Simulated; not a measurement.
# BH2+ (singlet): one geometry, many settings at angle H2–B1–H3 = 180.0°

Aim: run BH2+ (singlet) at one geometry under a spread of methods and options, and see what each costs and gives.

Method: the settings change from run to run; program: unnamed code, Gaussian basis.

7 further runs of the same task are left out: 1 for a known fault of the program, 4 that didn't finish, 2 set aside as unsound or not needed.

## 1. The system

The geometry derives from a PBE0/def2-TZVP stationary point (not a proven minimum). One angle is set to the value named; bond lengths are kept.

3 atoms, charge 1, spin multiplicity 1.

Atoms are counted from 1 here; the program's logs count them from 0.

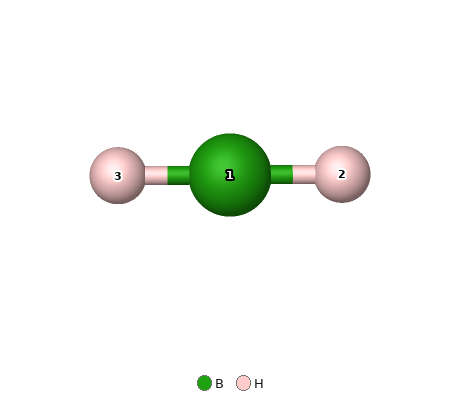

The geometry (boron green, hydrogen pink); atoms are numbered from 1 in the order of the file.

Coordinates:

```xyz
3
charge 1, multiplicity 1
B     0.00000    0.00000    0.00000
H     0.00000    0.00000   -1.17918
H     0.00000    0.00000    1.17918
```

## 2. NEVPT2(2,2)/def2-SVPD

File in.yaml:

```yaml
crystal:
  periodic: [false, false, false]
  atoms:
    - {symbol: B, position_ang: [0.000000, 0.000000, 0.000000]}
    - {symbol: H, position_ang: [0.000000, 0.000000, -1.179181]}
    - {symbol: H, position_ang: [0.000000, 0.000000, 1.179181]}
basis:
  gaussian: {orbitals: def2-SVPD}
total_charge: 1
correlation: {method: sc_nevpt2, electrons: outside_noble_gas, active_space: {window: {electrons: 2, orbitals: 2}}}
```

Started as:

```bash
$ dft run in.yaml --threads 1 --pin off --events-out ev --progress --plain --max-ram 2393MiB
```

The log of the run:

```text
Functional definition: HF
  name "HF"
  cite "Fock, Z. Phys. 61, 126 (1930) doi:10.1007/BF01340294"
  parent pbe
  exchange = exact_x
  correlation = 0
361 factors; integrals over basis functions are off by at most 7.4e-4 eV
mean field evaluation 1: about -692.1681 eV, gradient 7.7e0 eV
mean field evaluation 2: about -692.1675 eV, gradient 7.7e0 eV
mean field evaluation 4: about -692.4768 eV, gradient 1.5e-1 eV
mean field evaluation 8: about -692.4770 eV, gradient 3.2e-6 eV
mean field -692.47704493 eV, -25.4480620234 hartree, gradient 3.2e-6 eV, S^2 0.000000; 0 other end points of the search recorded, 0 dependent functions left out
reference -692.47704493 eV, -25.4480620234 hartree; 3, 3 occupied and 33, 33 virtual orbitals, 361 factors
state -692.84769060 eV, -25.4616830005 hartree
state -692.84769060 eV, -25.4616830005 hartree; corrected -694.04160010 eV, -25.5055583655 hartree
Total energy: -694.04160010 eV, -25.5055583655 hartree
```

It took 1.3 s on 1 thread of Intel Xeon at 2.50GHz, shared host.

From the report: 4 determinants; active occupations 1.98, 0.02.

## 3. CCSDT(Q) on RHF/STO-3G

File in.yaml:

```yaml
crystal:
  periodic: [false, false, false]
  atoms:
    - {symbol: B, position_ang: [0.000000, 0.000000, 0.000000]}
    - {symbol: H, position_ang: [0.000000, 0.000000, -1.179181]}
    - {symbol: H, position_ang: [0.000000, 0.000000, 1.179181]}
basis:
  gaussian: {orbitals: STO-3G}
total_charge: 1
magnetization: {spin_polarized: false}
correlation: {method: ccsdt_q, electrons: outside_noble_gas, diis_vectors: 12}
accuracy: high
```

Same command.

The log of the run:

```text
Functional definition: HF
  name "HF"
  cite "Fock, Z. Phys. 61, 126 (1930) doi:10.1007/BF01340294"
  parent pbe
  exchange = exact_x
  correlation = 0
92 factors; integrals over basis functions are off by at most 2.8e-8 eV
mean field evaluation 1: about -684.6477 eV, gradient 9.9e0 eV
mean field evaluation 2: about -684.6341 eV, gradient 9.9e0 eV
mean field evaluation 4: about -685.0293 eV, gradient 2.1e-1 eV
mean field evaluation 8: about -685.0294 eV, gradient 1.1e-4 eV
mean field evaluation 16: about -685.0294 eV, gradient 9.2e-5 eV
mean field -685.02935631 eV, -25.1743645150 hartree, gradient 9.0e-8 eV, S^2 0.000000; 1 other end points of the search recorded, 0 dependent functions left out
1 core orbitals not correlated: weight in the atoms' cores, before any rotation towards them, 1.000 or more for the frozen orbitals, at most 0.000 for the correlated occupied ones
reference -685.02935631 eV, -25.1743645150 hartree; 2, 2 occupied and 4, 4 virtual orbitals, 92 factors
second order -0.73988678 eV of doubles, -0.00000000 eV of singles
cycle   1  -0.96961489 eV  change   -2.3e-1 eV  update   3.7e-2
cycle   2  -1.08789204 eV  change   -1.2e-1 eV  update   1.5e-2
cycle   3  -1.09879169 eV  change   -1.1e-2 eV  update   4.5e-3
cycle   4  -1.09947417 eV  change   -6.8e-4 eV  update   5.2e-4
cycle   5  -1.09890140 eV  change    5.7e-4 eV  update   1.0e-4
cycle   6  -1.09901161 eV  change   -1.1e-4 eV  update   1.5e-5
cycle   7  -1.09899248 eV  change    1.9e-5 eV  update   2.8e-6
cycle   8  -1.09899747 eV  change   -5.0e-6 eV  update   6.3e-7
cycle   9  -1.09899581 eV  change    1.7e-6 eV  update   1.7e-7
cycle  10  -1.09899620 eV  change   -3.9e-7 eV  update   5.3e-8
cycle  11  -1.09899610 eV  change    1.0e-7 eV  update   1.3e-8
cycle  12  -1.09899615 eV  change   -5.4e-8 eV  update   1.1e-8
cycle  13  -1.09899617 eV  change   -2.1e-8 eV  update   4.6e-9
cycle  14  -1.09899618 eV  change   -5.3e-9 eV  update   1.7e-9
cycle  15  -1.09899619 eV  change   -5.8e-9 eV  update   1.0e-9
cycle  16  -1.09899619 eV  change  -5.6e-10 eV  update  2.3e-10
cycle  17  -1.09899619 eV  change  -5.1e-10 eV  update  1.4e-10
cycle  18  -1.09899619 eV  change  -5.5e-10 eV  update  6.0e-11
cycle  19  -1.09899619 eV  change   1.8e-10 eV  update  2.9e-11
perturbative correction -0.00043985 eV, -0.0000161641 hartree
Total energy: -686.12879235 eV, -25.2147680440 hartree
```

Wall time 0.66 s (1 thread of Intel Xeon at 2.50GHz, shared host).

From the report: correlation -1.0994 eV; T1 0.005; largest double amplitude 0.08.

## 4. MRCISD+Q(relaxed)(2,6)/6-31G*

File in.yaml:

```yaml
crystal:
  periodic: [false, false, false]
  atoms:
    - {symbol: B, position_ang: [0.000000, 0.000000, 0.000000]}
    - {symbol: H, position_ang: [0.000000, 0.000000, -1.179181]}
    - {symbol: H, position_ang: [0.000000, 0.000000, 1.179181]}
basis:
  gaussian: {orbitals: "6-31G*"}
total_charge: 1
correlation: {method: fic_mrcisd_q_relaxed, electrons: outside_noble_gas, active_space: {window: {electrons: 2, orbitals: 6}}}
accuracy: high
scf: {lower_state_search: full}
```

Launched as before.

The log of the run:

```text
Functional definition: HF
  name "HF"
  cite "Fock, Z. Phys. 61, 126 (1930) doi:10.1007/BF01340294"
  parent pbe
  exchange = exact_x
  correlation = 0
343 factors; integrals over basis functions are off by at most 2.6e-9 eV
mean field evaluation 1: about -692.7903 eV, gradient 7.9e0 eV
mean field evaluation 2: about -692.7891 eV, gradient 7.9e0 eV
mean field evaluation 4: about -693.0903 eV, gradient 1.8e-1 eV
mean field evaluation 8: about -693.0904 eV, gradient 1.7e-5 eV
mean field -693.09043609 eV, -25.4706037329 hartree, gradient 1.3e-8 eV, S^2 0.000000; 0 other end points of the search recorded, 0 dependent functions left out
reference -693.09043609 eV, -25.4706037329 hartree; 3, 3 occupied and 16, 16 virtual orbitals, 343 factors
state -693.83357320 eV, -25.4979135177 hartree
contracted CI cycle   1: correlation 0.00000000 eV, 0.0000000000 hartree, residual 7.62e0 eV
contracted CI cycle   2: correlation -0.87060205 eV, -0.0319940354 hartree, residual 2.29e0 eV
contracted CI cycle   3: correlation -0.96308979 eV, -0.0353928969 hartree, residual 1.02e0 eV
contracted CI cycle   4: correlation -0.97908427 eV, -0.0359806831 hartree, residual 3.82e-1 eV
contracted CI cycle   5: correlation -0.98122280 eV, -0.0360592728 hartree, residual 1.60e-1 eV
contracted CI cycle   6: correlation -0.98164663 eV, -0.0360748481 hartree, residual 6.32e-2 eV
contracted CI cycle   7: correlation -0.98171835 eV, -0.0360774841 hartree, residual 2.93e-2 eV
contracted CI cycle   8: correlation -0.98173250 eV, -0.0360780039 hartree, residual 1.17e-2 eV
contracted CI cycle   9: correlation -0.98173472 eV, -0.0360780857 hartree, residual 3.96e-3 eV
contracted CI cycle  10: correlation -0.98173503 eV, -0.0360780968 hartree, residual 1.90e-3 eV
contracted CI cycle  11: correlation -0.98173509 eV, -0.0360780993 hartree, residual 8.76e-4 eV
contracted CI cycle  12: correlation -0.98173511 eV, -0.0360780998 hartree, residual 3.26e-4 eV
contracted CI cycle  13: correlation -0.98173511 eV, -0.0360780999 hartree, residual 1.19e-4 eV
contracted CI cycle  14: correlation -0.98173511 eV, -0.0360780999 hartree, residual 5.54e-5 eV
contracted CI cycle  15: correlation -0.98173511 eV, -0.0360780999 hartree, residual 2.29e-5 eV
state -693.83357320 eV, -25.4979135177 hartree; corrected -694.83621571 eV, -25.5347599505 hartree
WARN: 1 active orbitals are nearly empty or full. The corrections depend on them more than the energy does, and are more stable in an active space without them
Total energy: -694.83621571 eV, -25.5347599505 hartree
```

It took 3.5 s on 1 thread of Intel Xeon at 2.50GHz, shared host.

From the report: 18 determinants; active occupations 1.97, 0.01, 0.01, 0.01, 0.00, 0.00. The report marks this result as in doubt.

## 5. CCSD on RHF/6-31G*

Edit in.yaml of step 4 so:

```diff
@@ -9,4 +9,5 @@
 total_charge: 1
-correlation: {method: fic_mrcisd_q_relaxed, electrons: outside_noble_gas, active_space: {window: {electrons: 2, orbitals: 6}}}
+magnetization: {spin_polarized: false}
+correlation: {method: ccsd, electrons: outside_noble_gas}
 accuracy: high
-scf: {lower_state_search: full}
+scf: {omitted_lower_state_checks: [cluster_reference]}
```

Launched as before.

The log of the run:

```text
Functional definition: HF
  name "HF"
  cite "Fock, Z. Phys. 61, 126 (1930) doi:10.1007/BF01340294"
  parent pbe
  exchange = exact_x
  correlation = 0
these checks for a lower state are left out or cut short: cluster_reference
343 factors; integrals over basis functions are off by at most 2.6e-9 eV
mean field evaluation 1: about -692.7903 eV, gradient 7.9e0 eV
mean field evaluation 2: about -692.7891 eV, gradient 7.9e0 eV
mean field evaluation 4: about -693.0903 eV, gradient 1.8e-1 eV
mean field evaluation 8: about -693.0904 eV, gradient 1.7e-5 eV
mean field -693.09043609 eV, -25.4706037329 hartree, gradient 1.3e-8 eV, S^2 0.000000; 0 other end points of the search recorded, 0 dependent functions left out
1 core orbitals not correlated: weight in the atoms' cores, before any rotation towards them, 1.000 or more for the frozen orbitals, at most 0.000 for the correlated occupied ones
reference -693.09043609 eV, -25.4706037329 hartree; 2, 2 occupied and 16, 16 virtual orbitals, 343 factors
second order -1.30587536 eV of doubles, -0.00000000 eV of singles
cycle   1  -1.59333142 eV  change   -2.9e-1 eV  update   3.7e-2
cycle   2  -1.70966590 eV  change   -1.2e-1 eV  update   1.3e-2
cycle   3  -1.71067413 eV  change   -1.0e-3 eV  update   3.0e-3
cycle   4  -1.71165708 eV  change   -9.8e-4 eV  update   8.1e-4
cycle   5  -1.71158768 eV  change    6.9e-5 eV  update   1.2e-4
cycle   6  -1.71157939 eV  change    8.3e-6 eV  update   2.1e-5
cycle   7  -1.71158918 eV  change   -9.8e-6 eV  update   4.7e-6
cycle   8  -1.71158643 eV  change    2.7e-6 eV  update   9.2e-7
cycle   9  -1.71158667 eV  change   -2.3e-7 eV  update   1.8e-7
cycle  10  -1.71158673 eV  change   -6.6e-8 eV  update   4.3e-8
cycle  11  -1.71158675 eV  change   -1.6e-8 eV  update   1.3e-8
cycle  12  -1.71158674 eV  change    8.5e-9 eV  update   1.0e-8
cycle  13  -1.71158671 eV  change    3.1e-8 eV  update   5.6e-8
cycle  14  -1.71158669 eV  change    1.7e-8 eV  update   2.0e-8
cycle  15  -1.71158670 eV  change   -4.3e-9 eV  update   2.9e-9
cycle  16  -1.71158670 eV  change  -3.7e-10 eV  update  8.7e-10
cycle  17  -1.71158670 eV  change   1.3e-10 eV  update  4.1e-10
Total energy: -694.80202279 eV, -25.5335033838 hartree
Checks for a lower state left out: cluster_reference
```

It took 0.67 s on 1 thread of Intel Xeon at 2.50GHz, shared host.

From the report: correlation -1.7116 eV; T1 0.008; largest double amplitude 0.06.

## 6. CASSCF(4,3)/STO-3G

File in.yaml:

```yaml
crystal:
  periodic: [false, false, false]
  atoms:
    - {symbol: B, position_ang: [0.000000, 0.000000, 0.000000]}
    - {symbol: H, position_ang: [0.000000, 0.000000, -1.179181]}
    - {symbol: H, position_ang: [0.000000, 0.000000, 1.179181]}
basis:
  gaussian: {orbitals: STO-3G}
total_charge: 1
correlation: {active_space: {window: {electrons: 4, orbitals: 3}}}
accuracy: high
```

Same command.

The log of the run:

```text
Functional definition: HF
  name "HF"
  cite "Fock, Z. Phys. 61, 126 (1930) doi:10.1007/BF01340294"
  parent pbe
  exchange = exact_x
  correlation = 0
92 factors; integrals over basis functions are off by at most 2.8e-8 eV
mean field evaluation 1: about -684.6477 eV, gradient 9.9e0 eV
mean field evaluation 2: about -684.6341 eV, gradient 9.9e0 eV
mean field evaluation 4: about -685.0293 eV, gradient 2.1e-1 eV
mean field evaluation 8: about -685.0294 eV, gradient 1.1e-4 eV
mean field -685.02935631 eV, -25.1743645150 hartree, gradient 9.0e-8 eV, S^2 0.000000; 0 other end points of the search recorded, 0 dependent functions left out
reference -685.02935631 eV, -25.1743645150 hartree; 3, 3 occupied and 4, 4 virtual orbitals, 92 factors
state -685.41483351 eV, -25.1885305406 hartree
Total energy: -685.41483351 eV, -25.1885305406 hartree
```

Wall time 0.34 s (1 thread of Intel Xeon at 2.50GHz, shared host).

From the report: 9 determinants; active occupations 2.00, 1.98, 0.02.

## 7. CCSDT on RHF/def2-SVPD

Edit in.yaml of step 6 so:

```diff
@@ -7,5 +7,8 @@
 basis:
-  gaussian: {orbitals: STO-3G}
+  gaussian: {orbitals: def2-SVPD, fitting: {mean_field: def2-universal-jkfit}}
 total_charge: 1
-correlation: {active_space: {window: {electrons: 4, orbitals: 3}}}
+magnetization: {spin_polarized: false}
+correlation: {method: ccsdt, electrons: outside_noble_gas}
 accuracy: high
+scf: {omitted_lower_state_checks: [cluster_reference]}
+output: {forces: true}
```

The command is unchanged.

The log of the run:

```text
Functional definition: HF
  name "HF"
  cite "Fock, Z. Phys. 61, 126 (1930) doi:10.1007/BF01340294"
  parent pbe
  exchange = exact_x
  correlation = 0
these checks for a lower state are left out or cut short: cluster_reference
111 factors; integrals over basis functions are off by at most 2.6e-1 eV
mean field evaluation 1: about -692.1677 eV, gradient 7.7e0 eV
mean field evaluation 2: about -692.4560 eV, gradient 2.0e0 eV
mean field evaluation 4: about -692.4772 eV, gradient 1.5e-1 eV
mean field evaluation 8: about -692.4773 eV, gradient 2.8e-8 eV
mean field -692.47727063 eV, -25.4480703177 hartree, gradient 2.8e-8 eV, S^2 0.000000; 0 other end points of the search recorded, 0 dependent functions left out
1 core orbitals not correlated: weight in the atoms' cores, before any rotation towards them, 1.000 or more for the frozen orbitals, at most 0.000 for the correlated occupied ones
reference -692.47727063 eV, -25.4480703177 hartree; 2, 2 occupied and 33, 33 virtual orbitals, 111 factors
second order -1.57499162 eV of doubles, -0.00000000 eV of singles
cycle   1  -1.92453687 eV  change   -3.5e-1 eV  update   4.1e-2
cycle   2  -2.08289256 eV  change   -1.6e-1 eV  update   1.6e-2
cycle   3  -2.08801880 eV  change   -5.1e-3 eV  update   3.7e-3
cycle   4  -2.08926864 eV  change   -1.2e-3 eV  update   1.3e-3
cycle   5  -2.08924424 eV  change    2.4e-5 eV  update   3.8e-4
cycle   6  -2.08927188 eV  change   -2.8e-5 eV  update   8.2e-5
cycle   7  -2.08930094 eV  change   -2.9e-5 eV  update   2.1e-5
cycle   8  -2.08929661 eV  change    4.3e-6 eV  update   5.8e-6
cycle   9  -2.08929387 eV  change    2.7e-6 eV  update   1.2e-6
cycle  10  -2.08929409 eV  change   -2.1e-7 eV  update   3.9e-7
cycle  11  -2.08929409 eV  change   -3.4e-9 eV  update   1.2e-7
cycle  12  -2.08929408 eV  change    5.4e-9 eV  update   2.5e-8
cycle  13  -2.08929407 eV  change    1.6e-8 eV  update   1.2e-8
cycle  14  -2.08929407 eV  change   -7.3e-9 eV  update   8.5e-9
cycle  15  -2.08929408 eV  change   -4.4e-9 eV  update   3.4e-9
cycle  16  -2.08929408 eV  change  -1.3e-10 eV  update  8.5e-10
cycle  17  -2.08929408 eV  change   1.5e-10 eV  update  2.3e-10
the calculation of the forces begins
Total energy: -694.56656471 eV, -25.5248504589 hartree
Atom 0 at     0.000000     0.000000     0.000000 Å, force     0.000000    -0.000000    -0.000000 eV/Å
Atom 1 at     0.000000     0.000000    -1.179181 Å, force    -0.000000     0.000000    -0.231068 eV/Å
Atom 2 at     0.000000     0.000000     1.179181 Å, force    -0.000000     0.000000     0.231068 eV/Å
Dipole moment:    -0.000000    -0.000000    -0.000000 e Å
Checks for a lower state left out: cluster_reference
```

Wall time 6 s (1 thread of Intel Xeon at 2.50GHz, shared host).

From the report: correlation -2.0893 eV; T1 0.006; largest double amplitude 0.06.

## 8. All runs side by side

 † marks a result that the program doubts.

| level | correlated | functions | energy (eV) | time |
| --- | --- | --- | --- | --- |
| NEVPT2(2,2)/def2-SVPD | outside noble gas | 36 | -694.0416 | 1.3 s |
| CCSDT(Q) on RHF/STO-3G | outside noble gas | 7 | -686.1288 | 0.66 s |
| MRCISD+Q(relaxed)(2,6)/6-31G* † | outside noble gas | 19 | -694.8362 | 3.5 s |
| CCSD on RHF/6-31G* | outside noble gas | 19 | -694.8020 | 0.67 s |
| CASSCF(4,3)/STO-3G |  | 7 | -685.4148 | 0.34 s |
| CCSDT on RHF/def2-SVPD | outside noble gas | 36 | -694.5666 | 6 s |

## 9. What came out

| quantity | value |
| --- | --- |
| runs | 6 |
| quickest | CASSCF(4,3)/STO-3G, 0.34 s |
| slowest | CCSDT on RHF/def2-SVPD, 6 s |

Total energies in different bases, with other cores or another treatment of relativity can't be set against each other. CCSDT on RHF/def2-SVPD took 18 times as long as CASSCF(4,3)/STO-3G; the jobs differ in more than the method.
